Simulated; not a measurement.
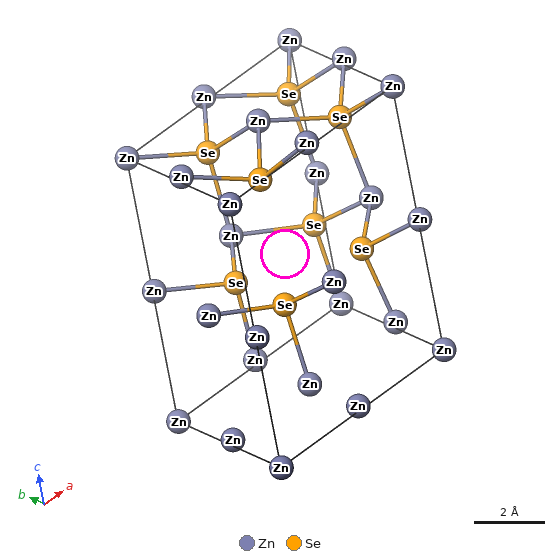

This ball-and-stick model is shown slightly off an axis. The wireframe shows the supercell. The host is ZnSe, in a cell of 16 sites, and the cell carries a charge of -2. A ring marks the defect's site.

> Where does the cell differ from the host, and how?

A zinc vacancy. Around the empty site lie four Se at about 2.3 to 2.4 Å.

Calculation details: unnamed code, DFT PBE, scalar-relativistic, plane waves, PAW; plane waves up to 420 eV, a 2×2×2 k-point grid, Gaussian smearing of 0.01 eV, collinear spins.

> Does the defect carry a magnetic moment?

No net moment in this solution.

The atoms were relaxed in the host's cell with DFT PBE, scalar-relativistic, plane waves, PAW.

Timing: the PBE relaxation behind this (15 atoms in its input) needed 79 s (wall time) on 4 threads of AMD EPYC (Zen 3), with a peak memory of 1.6 GiB. The machine was shared, and the program was a development build.
